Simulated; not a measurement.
# GaPN (sextet): inputs that go wrong

2 inputs are run for GaPN (sextet) as typed; the log has to tell whether the result can be used and what must change.

Method: the settings change from run to run; program: unnamed code, Gaussian basis.

35 further runs of the same task are left out: 8 for a known fault of the program, 12 that didn't finish, 15 set aside as unsound or not needed. Runs told in other sessions of the task aren't counted.

## (1) The system

The geometry is a PBE0/def2-TZVP stationary point (not a proven minimum) of the parent state, kept for this charge and spin. No spin-orbit coupling is included. The filled d shell of Ga may be among the frozen orbitals whatever the setting's name suggests.

3 atoms, charge 0, spin multiplicity 6.

Atoms are counted from 1 here; the program's logs count them from 0.

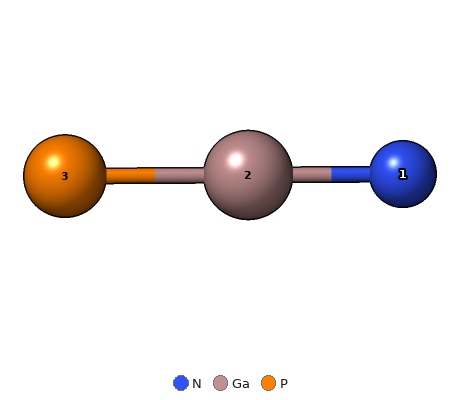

The structure; nitrogen blue, gallium pink, phosphorus orange; atoms are numbered from 1 in the order of the file.

## (2) Attempt 1

in.yaml

```yaml
crystal:
  periodic: [false, false, false]
  atoms:
    - {symbol: N, position_ang: [0.000000, 0.000000, -1.948900]}
    - {symbol: Ga, position_ang: [0.000000, 0.000000, -0.112500]}
    - {symbol: P, position_ang: [0.000000, 0.000000, 2.061400]}
basis:
  gaussian: {orbitals: cc-pVDZ, fitting: {mean_field: def2-universal-jkfit}}
magnetization: {spin_polarized: false, initial_magnetization: 5}
correlation: {active_space: {window: {electrons: 7, orbitals: 7}, states: [{multiplicity: 6, irrep: Sigma, weights: [1]}]}}
```

The run is started by

```bash
$ dft run in.yaml --threads 1 --pin off --events-out ev --progress --plain --max-ram 2393MiB
```

Log:

```text
Functional definition: HF
  name "HF"
  cite "Fock, Z. Phys. 61, 126 (1930) doi:10.1007/BF01340294"
  parent pbe
  exchange = exact_x
  correlation = 0
471 factors; integrals over basis functions are off by at most 5.7e-2 eV
mean field evaluation 1: about -63081.3875 eV, gradient 9.4e0 eV
mean field evaluation 2: about -63081.8768 eV, gradient 3.1e0 eV
mean field evaluation 4: about -63081.9497 eV, gradient 4.0e-1 eV
mean field evaluation 8: about -63081.9684 eV, gradient 5.7e-1 eV
mean field evaluation 16: about -63082.0043 eV, gradient 2.3e-4 eV
mean field evaluation 32: about -63080.1349 eV, gradient 2.2e-4 eV
mean field evaluation 64: about -63081.0672 eV, gradient 4.8e0 eV
mean field evaluation 96: about -63081.6568 eV, gradient 1.3e-2 eV
mean field -63082.00428977 eV, -2318.2208991307 hartree, gradient 1.6e-6 eV, S^2 8.750000; 20 other end points of the search recorded, 0 dependent functions left out
reference -63081.95111435 eV, -2318.2189449701 hartree; 29, 24 occupied and 30, 35 virtual orbitals, 471 factors
Error: the irrep Sigma is not accepted for these orbitals, which take A1, B1, B2, A2, or 1 to 4
```

Run time: 13 s. Hardware: 1 thread of AMD EPYC 7R43, shared host.

Diagnosis: The run stopped with an error. The symmetry label isn't among those of the (sub)group in which the program labels its orbitals. To mend it, name an irrep that the log lists.

## (3) Attempt 2

in.yaml

```yaml
crystal:
  periodic: [false, false, false]
  atoms:
    - {symbol: N, position_ang: [0.000000, 0.000000, -1.948900]}
    - {symbol: Ga, position_ang: [0.000000, 0.000000, -0.112500]}
    - {symbol: P, position_ang: [0.000000, 0.000000, 2.061400]}
basis:
  gaussian: {orbitals: cc-pVDZ}
magnetization: {spin_polarized: false, initial_magnetization: 5}
correlation: {active_space: {ras: {orbitals: [4, 5, 30], electrons: 14, max_holes: 2, max_particles: 2}, fixed_orbitals: true}}
accuracy: high
scf: {omitted_lower_state_checks: [cluster_reference]}
```

Launched as before.

Log:

```text
Functional definition: HF
  name "HF"
  cite "Fock, Z. Phys. 61, 126 (1930) doi:10.1007/BF01340294"
  parent pbe
  exchange = exact_x
  correlation = 0
these checks for a lower state are left out or cut short: cluster_reference
1174 factors; integrals over basis functions are off by at most 4.4e-9 eV
mean field evaluation 1: about -63081.3742 eV, gradient 9.4e0 eV
mean field evaluation 2: about -63081.3886 eV, gradient 9.4e0 eV
mean field evaluation 4: about -63081.9356 eV, gradient 2.0e0 eV
mean field evaluation 8: about -63081.9546 eV, gradient 6.2e-4 eV
mean field evaluation 16: about -63081.9720 eV, gradient 5.7e-1 eV
mean field evaluation 32: about -63082.0080 eV, gradient 4.4e-6 eV
mean field evaluation 64: about -63080.1383 eV, gradient 1.7e-8 eV
mean field evaluation 96: about -63081.3640 eV, gradient 5.7e0 eV
mean field evaluation 128: about -63080.2691 eV, gradient 3.8e0 eV
mean field evaluation 160: about -63081.9343 eV, gradient 4.0e-1 eV
mean field -63082.00798665 eV, -2318.2210349887 hartree, gradient 2.9e-8 eV, S^2 8.750000; 18 other end points of the search recorded, 0 dependent functions left out
reference -63082.00798665 eV, -2318.2210349887 hartree; 29, 24 occupied and 30, 35 virtual orbitals, 1174 factors
Error: 14 electrons in 39 orbitals form no window around the highest filled level of the reference
```

It took 16 s on 1 thread of AMD EPYC 7R43, shared host.

What is wrong: The run stopped with an error. The electron count of the restricted space is wrong. Cure: count the correlated electrons again.

## (4) Summary

```csv
attempt,level,ended,cause,time
1,"CASSCF(7,7)/cc-pVDZ",stopped by an error,the symmetry label isn't among those of the (sub)group in which the program labels its orbitals,13 s
2,CISD/cc-pVDZ,stopped by an error,the electron count of the restricted space is wrong,16 s
```

2 stopped by an error.
